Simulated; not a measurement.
# CaO (Fm-3m): V_Ca, q = −1, part 2 of 2

Wanted: the geometry of V_Ca at charge −1 in CaO (Fm-3m), and the states that it brings. We take a cell of 54 host atoms with 1 Ca taken out.

Plane-wave PAW DFT, r2SCAN; relaxation and single points of a defect supercell at fixed charge in a uniform background.

So far: Set-up; Geometry, r2SCAN.

### Step 3. Single point

Level of this step: plane-wave PAW DFT, r2SCAN; single point of a charged defect supercell on the structure relaxed with r2SCAN; PAW set soft_1.

The relaxed structure is kept and the sampling changed to a 2×2×2 shifted mesh. This run also reports how far each state near the gap is spread, and the spin density at the nuclei.

The sampling is now a 2×2×2 shifted mesh.

qm1_M1.point/input.yaml reads:

```yaml
crystal:
  checkpoint: "../qm1_M1.relax.run"
  host: checkpoint
total_charge: -1
basis:
  ecutwfc: 500
  xc_grid: 2
hamiltonian:
  xc: r2scan
  pseudopotentials: { kind: paw, paw: { folder: soft_1 } }
kpoints:
  mp_grid: { grid: [2, 2, 2], shift: [0.5, 0.5, 0.5] }
magnetization:
  spin_polarized: true
  initial_magnetization: 1
  spin_locking: { lock_magnetization: hard }
scf:
  occupations: { method: fermi_dirac, width: 0.01 }
  max_iter: 80
output:
  forces: true
  eigenvalues: true
  charged_corrections:
    epsilon: 3.85
    static_epsilon: 16.67
    defect_position: [0.666667, 0.666667, 0.333333]
  eigenstates: { localisation: true }
  populations: true
  efg: {}
checkpoint:
  read: "../qm1_M1.relax.run"
  write: "../qm1_M1.point.run"
  compress: false
  write_wavefunctions: false
  write_every: 100000
```

Launch:

```
dft run input.yaml --threads 4 --pin off --max-ram 15073MiB --backend cpu --events-out ev --progress --plain --runs-dir out
```

Numbers of over 12 decimals in the logs are rounded to 6 here.

What it wrote:

```text
[...]
crystal.checkpoint: the structure is that of <dir>, a `relax` run, at its step 5: its result, under r2scan at a charge of -1 e; 53 atoms read, 0 with a starting moment; crystal.structure_sha256 for this input is
[...]
Crystal: 53 atoms, lattice volume = 778.345 Å³
Basis set: ecut = 500 eV, 19795 PW (Γ), exchange–correlation on 160×160×160 points (8 copies of the dense FFT grid, shifted against one another)
Bands: 265, of which v1, the nominal top of the filled ones, is band 212 counted from 1 (211 counted from 0)
Symmetry: 1 space group operations
[...]
k-points: 4 of 8 (time reversal used)
[...]
Stability of the state it starts from, as read at its close in the collinear treatment: not read, because the mixer in use, unlike msr1, does not test its closes by its own steps (another_mixer); its run was given moments
Starting moments: Σ|m| = 1 μB on 53 of 53 sites; this step starts from the density that it was given
[...]
SCF iter  14: F=-62802.567884 eV  HF=-62802.567884 eV  |F-HF|=7.47e-9  |Δ(HF+E_count)|=   2.45e-8  Δρ=7.64e-7 (↑6.57e-7 ↓7.64e-7)  dr2=9.54e-9  dr2_τ=2.20e-10  dr2_m=3.56e-10  M=1.000 μB ∫|m|=1.215 μB  ethr=8.41e-12  ⟨swp⟩=3.0  Hψ=4128  notcnv=0
SCF 1 converged in 14 iterations: F = -62802.567884 eV  dr2 = 9.54e-9
[...]
this state was not tested for a lower state beside it, because the mixer in use, unlike msr1, does not test its closes by its own steps (another_mixer; see scf.mixing.algorithm and scf.lower_state_search)
SCF converged after 14 iterations
Magnetization: 1.0000 μB (212.0000 up, 211.0000 down)
Absolute magnetization: 1.2177 μB (∫|ρ↑−ρ↓|, with the PAW one-centre terms)
[...]
Per-site moments (μB) at R_I (Å): [(-0.000215333, 0.926483), (0.026581, 1.001438), (-0.000585098, 1.001093), [... 50 left out ...]
Free energy (F): -62802.567884 eV
[...]
Internal energy: -62802.562444 eV  (E = F + TS)
E sigma→0 (E₀):  -62802.565164 eV
Entropy (-TS):   -0.005439 eV (-0.103 meV/atom)
Fermi energy:    6.546743 (↑ 8.779941, ↓ 6.546743) eV
[...]
--- Forces (eV/Å), atoms counted from 1 ---
  atom   1  Ca     0.00228169     0.04477981     0.06072730
  atom   2  O     -0.01761373     0.00483196     0.01341909
  [... 6 atoms left out ...]
  atom   9  Ca    -0.05966600    -0.00497655    -0.01290396
  [... 3 atoms left out ...]
  atom  13  Ca    -0.07270457    -0.01582389    -0.02604324
  [... 1 atom left out ...]
  atom  15  Ca     0.01568618     0.05958162     0.01849511
  [... 12 atoms left out ...]
  atom  28  O      0.00967193     0.03630226     0.03287918
  [... 3 atoms left out ...]
  atom  32  O     -0.00131457     0.04094419     0.03157528
  [... 1 atom left out ...]
  atom  34  O     -0.03560028    -0.00167281    -0.02123937
  [... 2 atoms left out ...]
  atom  37  Ca    -0.00919506    -0.04332274     0.00124383
  [... 6 atoms left out ...]
  atom  44  O      0.03616655     0.00322182     0.01515782
  [... 1 atom left out ...]
  atom  46  O      0.00487849    -0.03993032    -0.03700501
  [... 3 atoms left out ...]
  atom  50  O     -0.00927427    -0.02972345    -0.02871375
  [... 3 atoms left out ...]
  max |Σ_I F_I| component: 3.32e-2 eV/Å
--- PAW observables at the nuclei: V_zz in 10²¹ V/m², potentials from the cell's mean, atoms counted from 1 ---
  [... 16 lines on atoms farther from the defect left out ...]
  atom   9  Ca V_zz =    -0.939196   η = 0.6599   by run symmetry: allowed
            electrostatic potential = -2215.466290 V   contact ρ = 41613.800073 e/Å³   contact ρ_s (e/Å³): all electrons -0.039357, valence -0.041088
  [... 6 lines on atoms farther from the defect left out ...]
  atom  13  Ca V_zz =    -0.929975   η = 0.6619   by run symmetry: allowed
[...]
atom  15  Ca V_zz =    -0.991971   η = 0.5328   by run symmetry: allowed
[...]
atom  28  O  V_zz =    +0.817309   η = 0.5685   by run symmetry: allowed
[...]
atom  32  O  V_zz =    +1.170875   η = 0.3436   by run symmetry: allowed
[...]
atom  34  O  V_zz =    +2.070681   η = 0.1797   by run symmetry: allowed
[...]
atom  37  Ca V_zz =    -0.928927   η = 0.6751   by run symmetry: allowed
[...]
atom  44  O  V_zz =    +1.923027   η = 0.1834   by run symmetry: allowed
[...]
atom  46  O  V_zz =    +1.206636   η = 0.3509   by run symmetry: allowed
[...]
atom  50  O  V_zz =    +0.892791   η = 0.5390   by run symmetry: allowed
[...]
--- Charged-cell corrections in eV (Makov–Payne, q = -1.000 e, ε = 3.850 of the electrons, 16.670 with the ions) ---
[...]
E_corr1          = +0.587187  (monopole, q²α_M/2εL)
  F Makov-Payne    = n/a  (the rows are of the electrons' constant alone; dft place-levels tells what screens the charge)
[...]
--- Band table (eV; the first three rows and the last of 8) ---
[...]
[... further k-points left out ...]
--- Löwdin populations: 53 sites ---
  site symbol       q [e]    m [muB]
     0     Ca      8.3416    -0.0018
     1      O      7.3524     0.0278
  [... 6 atoms left out ...]
     8     Ca      8.3365    -0.0019
  [... 3 atoms left out ...]
    12     Ca      8.3368    -0.0019
  [... 1 atom left out ...]
    14     Ca      8.3369    -0.0019
  [... 12 atoms left out ...]
    27      O      7.3277     0.0914
  [... 3 atoms left out ...]
    31      O      7.3187     0.1075
  [... 1 atom left out ...]
    33      O      7.3001     0.1408
  [... 2 atoms left out ...]
    36     Ca      8.3372    -0.0017
  [... 6 atoms left out ...]
    43      O      7.3030     0.1355
  [... 1 atom left out ...]
    45      O      7.3185     0.1080
  [... 3 atoms left out ...]
    49      O      7.3260     0.0945
  [... 3 atoms left out ...]
  spilling = 0.018312 (of n_electrons = 423.000000)
```

It took 3.8 min on 4 threads of Arm Neoverse V2, shared host; peak memory 5.5 GiB.

Reading the cycles: dr2 is the Hartree energy of the density residual (eV), the measure of convergence; HF is the Harris–Foulkes estimate of the energy, which meets the free energy F at convergence.

Under r2SCAN at a 2×2×2 shifted mesh the largest force component on this structure is 0.08 eV/Å.

From eigenstates.tsv, first k-point; energies on the run's zero. The participation number counts the atoms that a state is spread over, of 53; bands count from 0.

| spin | band | energy (eV) | occupation | participation | largest share on | share |
| --- | --- | --- | --- | --- | --- | --- |
| down | 204 | 6.240 | 1.00 | 19.7 | O28 | 0.10 |
| down | 205 | 6.249 | 1.00 | 18.6 | O44 | 0.13 |
| down | 206 | 6.259 | 1.00 | 20.2 | O4 | 0.07 |
| down | 207 | 6.379 | 1.00 | 14.2 | O28 | 0.16 |
| down | 208 | 6.381 | 1.00 | 20.0 | O50 | 0.11 |
| down | 209 | 6.395 | 1.00 | 12.4 | O34 | 0.18 |
| down | 210 | 6.588 | 0.02 | 14.4 | O50 | 0.13 |
| down | 211 | 6.604 | 0.00 | 12.9 | O34 | 0.16 |
| down | 212 | 11.302 | 0.00 | 41.9 | Ca25 | 0.04 |
| down | 213 | 11.342 | 0.00 | 41.4 | Ca47 | 0.04 |
| down | 214 | 11.355 | 0.00 | 41.8 | Ca25 | 0.04 |
| up | 206 | 6.166 | 1.00 | 21.0 | O14 | 0.08 |
| up | 207 | 6.173 | 1.00 | 20.8 | O24 | 0.07 |
| up | 208 | 6.188 | 1.00 | 15.3 | O28 | 0.14 |
| up | 209 | 6.298 | 1.00 | 29.0 | O10 | 0.05 |
| up | 210 | 6.427 | 1.00 | 28.9 | O10 | 0.04 |
| up | 211 | 6.436 | 1.00 | 27.9 | O28 | 0.05 |
| up | 212 | 11.303 | 0.00 | 41.9 | Ca25 | 0.04 |
| up | 213 | 11.342 | 0.00 | 41.4 | Ca47 | 0.04 |
| up | 214 | 11.356 | 0.00 | 41.8 | Ca25 | 0.04 |
| up | 215 | 11.844 | 0.00 | 41.3 | Ca29 | 0.04 |
| up | 216 | 11.850 | 0.00 | 42.2 | Ca1 | 0.04 |

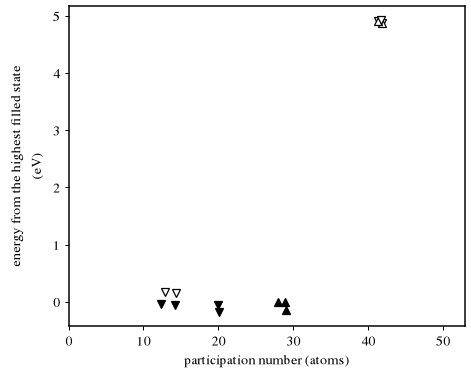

States next to the filling edge at the first k-point: energy against spread. Filled marks are occupied, open marks empty; triangles up and down are the spins.

Löwdin populations of the atoms near the centre, and their excess over far atoms of the same element, which can also hold differences between inequivalent host sites (the log counts sites from 0):

| atom | distance from the centre (Å) | electrons | excess |
| --- | --- | --- | --- |
| O50 | 2.63 | 7.326 | -0.026 |
| O44 | 2.63 | 7.303 | -0.049 |
| O46 | 2.63 | 7.318 | -0.033 |
| O34 | 2.63 | 7.300 | -0.051 |
| O32 | 2.63 | 7.319 | -0.033 |
| O28 | 2.64 | 7.328 | -0.024 |
| Ca15 | 3.37 | 8.337 | -0.006 |
| Ca37 | 3.37 | 8.337 | -0.005 |

The largest moments in the atoms' spheres: O34 0.13, O44 0.12, O46 0.10, O32 0.10, O6 0.09, O50 0.09 μB.

Isotropic hyperfine couplings from the contact spin densities (Fermi contact term with core polarisation, no dipolar part), the largest:

| atom | isotope | distance from the centre (Å) | contact spin density (e/Å³) | A (MHz) |
| --- | --- | --- | --- | --- |
| O34 | 17O | 2.63 | 0.121 | -10.9 |
| O44 | 17O | 2.63 | 0.117 | -10.5 |
| O46 | 17O | 2.63 | 0.0923 | -8.3 |
| O32 | 17O | 2.63 | 0.0916 | -8.2 |
| O6 | 17O | 7.29 | 0.0892 | -8.0 |
| O50 | 17O | 2.63 | 0.0798 | -7.2 |
| O28 | 17O | 2.64 | 0.0775 | -7.0 |
| O4 | 17O | 5.44 | 0.0244 | -2.2 |
| O36 | 17O | 5.44 | 0.0237 | -2.1 |
| O2 | 17O | 5.44 | 0.0237 | -2.1 |

From the caveats of place-levels on the r2SCAN run of this state at a 2×2×2 shifted mesh, each cut to its opening words:

- charge −1 (1 μB): it parts from the run at its places by a charge that spreads by about 3.4 Å along one vector (1.5 Å or more is wide), by its potential at epsilon 3.85, taken [...]
- charge −1 (1 μB): its alignment with the host at atomic sites is doubtful: the cell is too small to show whether the defect's potential has decayed: take a larger one
- charge −1 (1 μB): flagged: stability check not made

### Step 4. Results

```yaml
charge: −1
total_moment: 1.00 μB, locked in the input
energy_gained_in_the_first_finished_relaxation_of_this_state_as_set_up: 1.50 eV, from the randomly displaced start
largest_displacement_from_the_ideal_sites: 0.20 Å
atoms_nearest_to_the_centre: O 2.63, O 2.63, O 2.63, O 2.63, O 2.63, O 2.64 Å
states_at_the_filling_edge: filled in part
largest_moment_in_an_atom_s_sphere: 0.13 μB on O34; 1 other comes within a tenth of that
```

**Reading.** At charge −1 the cell relaxes by 1.50 eV from its start (a figure that depends in part on that start) in its first finished relaxation; after the last one (r2SCAN) atoms stand up to 0.20 Å from the ideal sites. place-levels (r2SCAN) holds charge −1 at 1 μB, and puts (0/−1) at 0.12 eV and (−1/−2) at 0.38 eV above the valence top, with a gap of 4.20 eV. The energy fell by 1.505 eV from the randomly displaced start; against the sites as typed, O28 ends farthest off, by 0.20 Å, once the mean shift is taken out. Against a neutral run at the same places, place-levels reads the difference in charge as wide (3.41 Å where it is widest against the cell, wide from 1.46 Å); the carrier so read can be that of either run. Under r2SCAN at a 2×2×2 shifted mesh, some levels at the filling edge are filled in part, under a smearing of 0.01 eV. Under r2SCAN the spin or a carrier reads as spread out; as far as it is, those hyperfine couplings shrink as the cell grows and aren't those of a centre alone. Keep in mind: r2SCAN makes the gap too small and tends to spread out bound carriers.

[Logs are printed without paths, hosts, clocks, repeated set-up lines and the standing remarks that a program may print on its own settings, such as how far it seeks lower states.]

[Hosts, paths, dates, database ids (printed as entryN), source tags and the programs' standing remarks are cut or masked in the printed files.]

[A defect's name tells the site on which it was built; relaxed atoms can leave that site.]

[For some hosts the program warned that the k-mesh of the response run may be too coarse for force constants and the static dielectric constant; such warnings are not shown here.]
